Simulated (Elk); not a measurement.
# LaCo2P2: parallel, opposed and spinless runs

Does LaCo2P2 prefer parallel or opposed moments, or none?

Program: Elk 11.2.3 (patched build). Level of theory: PBE; all-electron APW+lo, Dirac cores, scalar-relativistic bands. Results are calculated unless marked as measured.

**What experiment says.**

“Co-existence of short- and long-range magnetic order in LaCo2P2” (2021, arxiv:2107.02560) quotes from earlier work for LaCo2P2, tetragonal ThCr2Si2-type (polycrystalline, earlier study): moment (ordered moment per Co, perpendicular to [001]) 0.44 ± 0.03 μB [Literature value from an earlier neutron study; in-plane direction not resolved by powder …].

This is a report of a sequence of runs, with most program output left out.

### Step 1. Starting point

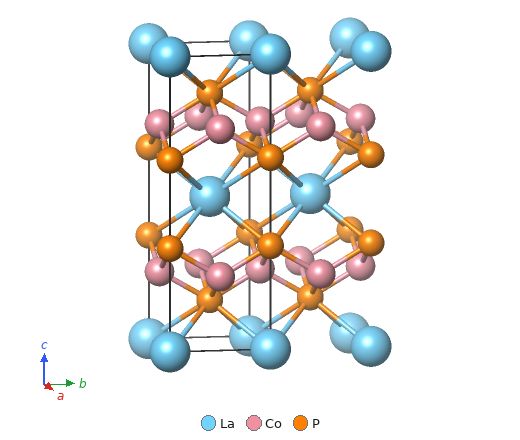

Start, viewed slightly off an axis; lanthanum blue, cobalt pink, phosphorus orange. 1×2×1 cells are drawn. This picture shows the conventional cell, with its axes. Some periodic images of atoms are drawn too.

As a file:

```cif
data_structure
_symmetry_space_group_name_H-M 'P 1'
_symmetry_Int_Tables_number 1
_cell_length_a 6.1277
_cell_length_b 6.1277
_cell_length_c 6.1277
_cell_angle_alpha 143.870
_cell_angle_beta 143.870
_cell_angle_gamma 52.022
_cell_volume 79.54
loop_
_atom_site_label
_atom_site_type_symbol
_atom_site_fract_x
_atom_site_fract_y
_atom_site_fract_z
_atom_site_occupancy
La1 La 0.00000 0.00000 0.00000 1
Co2 Co 0.75000 0.25000 0.50000 1
Co3 Co 0.25000 0.75000 0.50000 1
P4 P 0.35035 0.35035 0.00000 1
P5 P 0.64965 0.64965 0.00000 1
```

The cell comes from a database of computed structures and need not be the stable phase.

### Step 2. Order 1, typed as ferro ++

Parallel moments need no larger cell; this start tests for a ferromagnetic state only.

Moments are seeded by fields in the spheres (the last three columns under atoms), set against the wanted direction and reduced each loop.

The input, elk.in:

```
tasks
  0

xctype
  20

rgkmax
  7.0

nempty
  8

swidth
  0.003675

reducebf
  0.5

epsengy
  1e-05

maxscl
  100

lmaxi
  3

spinpol
  .true.

sppath
  './'

avec
  -3.59083740635 3.59083740635 10.40681631641
  3.59083740635 -3.59083740635 10.40681631641
  3.59083740635 3.59083740635 -10.40681631641

atoms
  3
  'La.in'
  1
  0.0000000000 0.0000000000 0.0000000000   0.000000 0.000000 0.000000
  'Co.in'
  2
  0.7500000000 0.2500000000 0.5000000000   0.000000 0.000000 -0.100000
  0.2500000000 0.7500000000 0.5000000000   0.000000 0.000000 -0.100000
  'P.in'
  2
  0.3503490900 0.3503490900 0.0000000000   0.000000 0.000000 0.000000
  0.6496509100 0.6496509100 0.0000000000   0.000000 0.000000 0.000000

ngridk
  14 14 14
```

The run is started by

```sh
$ OMP_NUM_THREADS=4 elk
```

The job ended after 20 min (4 threads of Arm Neoverse V1, shared host; peak memory 0.62 GiB; 78 min of CPU time).

Spin moment in the muffin-tin sphere by atom:

```tsv
atom	spin moment in the muffin-tin sphere (μB)
La1	0.016
Co2	0.493
Co3	0.493
P4	0.009
P5	0.009
```

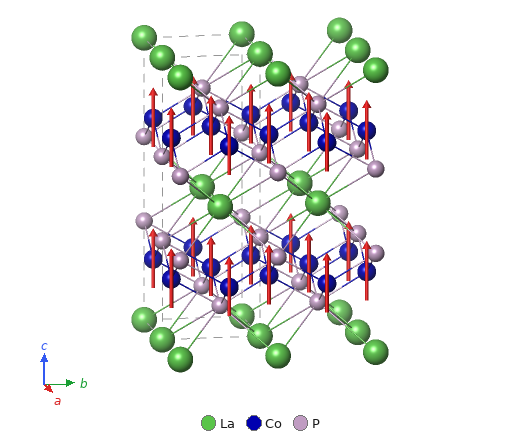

Spin moment in the muffin-tin sphere as arrows, the longest 0.493 μB. Up and down stand for the sign. Arrows give size and sign along the axis of quantisation, drawn up and down the page. 2×2×1 conventional cells are drawn. Some periodic images of atoms are drawn too.

Read from the output:

```yaml
density_of_states_at_the_fermi_level: 3.354 states/eV/cell
moment_between_the_spheres: 0.01064 μB
magnetization: 1.030 μB
final_state: ferromagnetic
```

After 20 cycles the largest moment stands at 0.493 μB.

### Step 3. Order 2, typed as antiferro +-

An opposed order shows whether the pairs that it reverses prefer unlike signs.

Edit elk.in of step 2 so:

```diff
@@ -46,3 +46,3 @@
   0.7500000000 0.2500000000 0.5000000000   0.000000 0.000000 -0.100000
-  0.2500000000 0.7500000000 0.5000000000   0.000000 0.000000 -0.100000
+  0.2500000000 0.7500000000 0.5000000000   0.000000 0.000000 0.100000
   'P.in'
```

The run is started by

```sh
$ OMP_NUM_THREADS=4 elk
```

It took 44 min on 4 threads; peak memory 0.62 GiB; 2.9 h of CPU time.

The moments died away, and this build then starts once more from a stronger push, within the same count of loops. That gave no lower state.

Spin moment in the muffin-tin sphere by atom:

```tsv
atom	spin moment in the muffin-tin sphere (μB)
La1	0.0000
Co2	0.0001
Co3	-0.0001
P4	0.0000
P5	0.0000
```

This step gave:

| Quantity | Value |
| --- | --- |
| final state | non-magnetic |

It lies 16.6 meV a seeded atom over the first start.

### Step 4. Start 3: no spin polarisation

A run without seeds gives the energy of the state without moments.

Edit elk.in of step 3 so:

```diff
@@ -15,5 +15,2 @@
 
-reducebf
-  0.5
-
 epsengy
@@ -26,5 +23,2 @@
   3
-
-spinpol
-  .true.
 
@@ -45,4 +39,4 @@
   2
-  0.7500000000 0.2500000000 0.5000000000   0.000000 0.000000 -0.100000
-  0.2500000000 0.7500000000 0.5000000000   0.000000 0.000000 0.100000
+  0.7500000000 0.2500000000 0.5000000000   0.000000 0.000000 0.000000
+  0.2500000000 0.7500000000 0.5000000000   0.000000 0.000000 0.000000
   'P.in'
```

The run is started by

```sh
$ OMP_NUM_THREADS=4 elk
```

Elapsed: 2.7 min, on 4 threads; peak memory 0.3 GiB.

Numbers from this step:

```
density of states at the Fermi level : 5.414 states/eV/cell
final state                          : non-magnetic (no spin polarisation)
```

It lies 16.6 meV a seeded atom over the first start.

### Step 5. The states side by side

These are free energies at a smearing of 0.1 eV, so its entropy term is in the differences. They are divided by the number of seeded atoms, so that cells of unlike size compare.

Orders:

```tsv
start	final state	typed order kept	energy over the lowest (meV a seeded atom)	largest sphere moment (μB)	net moment (μB a primitive cell)	DOS at the Fermi level (states/eV a primitive cell)	mesh matched	CPU time (s)
ferro ++	ferromagnetic	yes	0	0.4931	1.03	3.354	yes	4653
antiferro +-	non-magnetic	no	16.64	1.46e-4	0	5.414	yes	10358
no spin polarisation	non-magnetic	-	16.64	0	0	5.414	yes	641
```

### Step 6. Outcome

| Item | Value |
| --- | --- |
| lowest state found | ferromagnetic (typed ferro ++) |
| largest site moment | 0.493 μB |
| next state | non-magnetic, 16.6 meV a seeded atom higher |
| energy gained by spin polarisation | 16.6 meV a seeded atom |

**Reading.** The lowest state found is ferromagnetic, reached from the start ferro ++, with moments up to 0.493 μB. Spin polarisation gains little. 1 start left the typed pattern (a sign turned or a seeded moment died), so such an energy belongs to the state reached, not the one typed. Only 3 starts are shown; other collinear patterns, canted and longer-period orders are not. Computed site moments are spin alone, inside the muffin-tin sphere; measured ones also hold the orbital part and what lies outside the sphere, and fluctuations can lower them.

Comparison with the measured values:

```
        quantity  measured             PBE
moment (Co) (μB)      0.44  0.49 (+12.1 %)
```

Measured values from arxiv:2107.02560 (2021).

**Verdict.** The moment is off by +12.1 %. No cell relaxation is part of this session.

[Logs and program files are shortened in this print: banners, set-up blocks, solver, clock and traceback lines can be left out without a mark of their own.]

[Logs are printed without paths, hosts, clocks, repeated set-up lines and the standing remarks that a program may print on its own settings, such as how far it seeks lower states.]

[Hosts, paths, dates, database ids (printed as entryN), source tags and the programs' standing remarks are cut or masked in the printed files.]

[Where a cell is said to come from a database of computed structures, the database is the Materials Project.]
